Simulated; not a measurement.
**C₃H₅FGe: reading failed and doubtful runs**

Aim: try 3 inputs for C₃H₅FGe as typed, read how each ends, and find what has to change.

The runs use an electronic-structure code, Gaussian basis; the settings change from run to run.

## Step 1: The geometry

An earlier PBE0-D4 in a triple-zeta def2 set relaxation fixed the geometry.

SMILES `[CH3][GeH2][C]#CF`, 10 atoms, charge 0, spin multiplicity 1.

Atoms are counted from 1 here; the program's logs count them from 0.

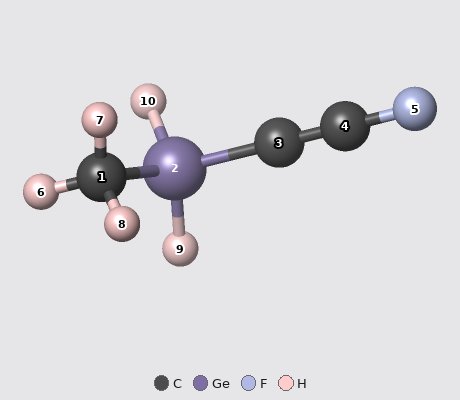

The geometry (carbon dark grey, germanium purple, fluorine light blue, hydrogen pink); atoms are numbered from 1 in the order of the file.

Geometry (Å):

```xyz
10
C3H5FGe
C    -1.3125   -0.5466    0.8289
Ge    0.5435    0.0295    0.7085
C     0.9436    0.4688   -1.0968
C     1.1808    0.7425   -2.2436
F     1.4341    1.0324   -3.4544
H    -1.5611   -0.8040    1.8593
H    -1.4725   -1.4210    0.1977
H    -1.9732    0.2539    0.4952
H     0.7959    1.2819    1.5639
H     1.5045   -1.0886    1.1442
```

## Step 2: Try 1

Input file in.yaml:

```yaml
crystal:
  periodic: [false, false, false]
  atoms:
    - {symbol: C, position_ang: [-1.312549, -0.546641, 0.828897]}
    - {symbol: Ge, position_ang: [0.543513, 0.029549, 0.708529]}
    - {symbol: C, position_ang: [0.943648, 0.468785, -1.096836]}
    - {symbol: C, position_ang: [1.180756, 0.742508, -2.243626]}
    - {symbol: F, position_ang: [1.434128, 1.032412, -3.454397]}
    - {symbol: H, position_ang: [-1.561063, -0.803981, 1.859340]}
    - {symbol: H, position_ang: [-1.472535, -1.421050, 0.197677]}
    - {symbol: H, position_ang: [-1.973200, 0.253875, 0.495222]}
    - {symbol: H, position_ang: [0.795878, 1.281870, 1.563903]}
    - {symbol: H, position_ang: [1.504523, -1.088625, 1.144191]}
basis:
  gaussian: {orbitals: x2c-TZVPPall, nuclear_model: gaussian}
magnetization: {spin_polarized: true, initial_magnetization: 1}
hamiltonian: {xc: {name: B2GP-PLYP}}
accuracy: high
```

Launch:

```sh
$ dft run in.yaml --threads 4 --pin off --events-out ev --progress --plain --max-ram 10444MiB
```

Output:

```text
Error: a molecule whose nuclei and cores have a total charge of 64 cannot have a net charge of 0 together with 1 unpaired electrons
```

Run time: 0.05 s. Hardware: 4 threads of Intel Xeon 6975P-C, shared host.

What is wrong: Refused before any calculation. The number of unpaired electrons doesn't fit the electron count. Fix: make charge and initial_magnetization agree: an even electron count takes an even number of unpaired electrons.

## Step 3: Try 2

Input file in.yaml:

```yaml
crystal:
  periodic: [false, false, false]
  atoms:
    - {symbol: C, position_ang: [-1.325629, -0.461806, 0.689208]}
    - {symbol: Ge, position_ang: [0.313193, 0.248285, 0.733314]}
    - {symbol: C, position_ang: [1.248493, 0.615797, -1.137856]}
    - {symbol: C, position_ang: [1.210117, 0.683993, -2.300813]}
    - {symbol: F, position_ang: [1.584368, 1.270203, -3.567563]}
    - {symbol: H, position_ang: [-1.807245, -0.952622, 1.707273]}
    - {symbol: H, position_ang: [-1.460852, -1.348821, 0.191967]}
    - {symbol: H, position_ang: [-1.979779, 0.283384, 0.627727]}
    - {symbol: H, position_ang: [0.784320, 1.115490, 1.403945]}
    - {symbol: H, position_ang: [1.441406, -0.956249, 1.182104]}
basis:
  gaussian: {orbitals: aug-cc-pVTZ, final_grid: {core_spheres: 5, valence_spheres: 4, degree: 11}}
magnetization: {spin_polarized: true, initial_magnetization: 0}
hamiltonian: {xc: {name: HF}}
correlation: {method: mp2, frozen_orbitals: {C: 9}}
```

Launched as before.

Output:

```text
Functional definition: HF
  name "HF"
  cite "Fock, Z. Phys. 61, 126 (1930) doi:10.1007/BF01340294"
  parent pbe
  exchange = exact_x
  correlation = 0
Error: "frozen_orbitals" has no count for Ge
```

Run time: 0.05 s. Hardware: 4 threads of Intel Xeon 6975P-C, shared host.

Diagnosis: The program refused the input. Frozen orbitals are typed for one element alone, and the program wants a count for each. Its coordinates are also moved off the relaxed structure. Fix: leave frozen_orbitals out, or give every element a count that its core really has.

## Step 4: Try 3

Input file in.yaml:

```yaml
crystal:
  periodic: [false, false, false]
  atoms:
    - {symbol: C, position_ang: [-2.387126, -0.867103, 1.384365]}
    - {symbol: Ge, position_ang: [0.843281, 0.216740, 1.499368]}
    - {symbol: C, position_ang: [1.293823, 1.024607, -1.953565]}
    - {symbol: C, position_ang: [2.510970, 1.590979, -4.226707]}
    - {symbol: F, position_ang: [3.059936, 2.361027, -7.066327]}
    - {symbol: H, position_ang: [-3.020502, -1.294335, 3.894378]}
    - {symbol: H, position_ang: [-2.576902, -2.743275, 0.804927]}
    - {symbol: H, position_ang: [-3.558309, 0.547931, 0.919550]}
    - {symbol: H, position_ang: [1.806090, 2.719659, 2.899009]}
    - {symbol: H, position_ang: [2.622317, -2.616981, 2.186130]}
basis:
  gaussian: {orbitals: def2-SVP, nuclear_model: gaussian}
magnetization: {spin_polarized: true, initial_magnetization: 2}
hamiltonian: {xc: {name: B97}}
```

Launched as before.

Output:

```text
Functional definition: B97
  name "B97"
  cite "Becke, J. Chem. Phys. 107, 8554 (1997) doi:10.1063/1.475007"
  parameter cx = 0.1943
  parameter cx0 = 0.8094
  parameter cx1 = 0.5073
  parameter cx2 = 0.7481
  parameter css0 = 0.1737
  parameter css1 = 2.3487
  parameter css2 = -2.4868
  parameter cos0 = 0.9454
  parameter cos1 = 0.7471
  parameter cos2 = -4.5961
  exchange = spin_sum(e_x_unif_s*poly(b97_u_x, cx0, cx1, cx2)) + cx*exact_x
  correlation = spin_sum(e_c_pw_same_spin*poly(b97_u_same, css0, css1, css2))
      + integral(e_c_pw_opposite_spin*poly(b97_u_opposite, cos0, cos1, cos2))
1135 factors; integrals over basis functions are off by at most 7.9e-4 eV
mean field evaluation 1: about -62347.9859 eV, gradient 4.5e1 eV
mean field evaluation 2: about -61726.9386 eV, gradient 1.9e2 eV
mean field evaluation 4: about -61985.0156 eV, gradient 1.3e2 eV
mean field evaluation 8: about -62370.0073 eV, gradient 1.6e1 eV
mean field evaluation 16: about -62373.4272 eV, gradient 1.8e-1 eV
mean field evaluation 32: about -62373.5673 eV, gradient 1.3e-5 eV
mean field evaluation 64: about -62373.7225 eV, gradient 2.2e-1 eV
mean field evaluation 96: about -62373.4119 eV, gradient 1.0e-1 eV
mean field evaluation 128: about -62373.0874 eV, gradient 8.3e0 eV
mean field evaluation 160: about -62373.6714 eV, gradient 6.1e-1 eV
mean field evaluation 192: about -62373.5374 eV, gradient 3.4e-1 eV
mean field evaluation 224: about -62373.6653 eV, gradient 1.3e0 eV
mean field -62373.72705293 eV, -2292.1921907646 hartree, gradient 7.0e-6 eV, S^2 5.795521; 12 other end points of the search recorded, 0 dependent functions left out
reference -62373.72710617 eV, -2292.1921927209 hartree; 33, 31 occupied and 80, 82 virtual orbitals, 1135 factors
Total energy: -62373.72710617 eV, -2292.1921927209 hartree
```

It took 32 s on 4 threads of Intel Xeon 6975P-C, shared host; peak memory 0.58 GiB.

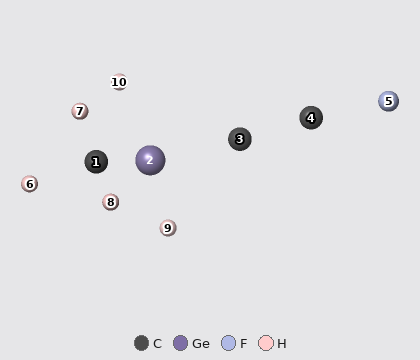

The geometry of this input.

What is wrong: The run converged, but a converged run isn't a right one. The coordinates are in bohr but typed as ångström. The shortest distance is 1.89 Å (C1–H8), against 1.09 Å in the relaxed molecule. It also asks for charge 0 and multiplicity 3, another species or state than the molecule above. Its energy is no property of the relaxed molecule. Cure: take the coordinates from the file in ångström, and set charge and spin to those of the species named.

## Step 5: How the tries ended

```
try                   level      ended                                                                                    cause    time
  1  B2GP-PLYP/x2c-TZVPPall    refused                          the number of unpaired electrons doesn't fit the electron count  0.05 s
  2         MP2/aug-cc-pVTZ    refused  frozen orbitals are typed for one element alone, and the program wants a count for each  0.05 s
  3            B97/def2-SVP  converged                                        the coordinates are in bohr but typed as ångström    32 s
```

2 refused, 1 converged. A refusal costs next to no computing time. The dangerous case is the input that converges on a wrong geometry, charge, spin, basis or grid: often only a look at the input shows it.
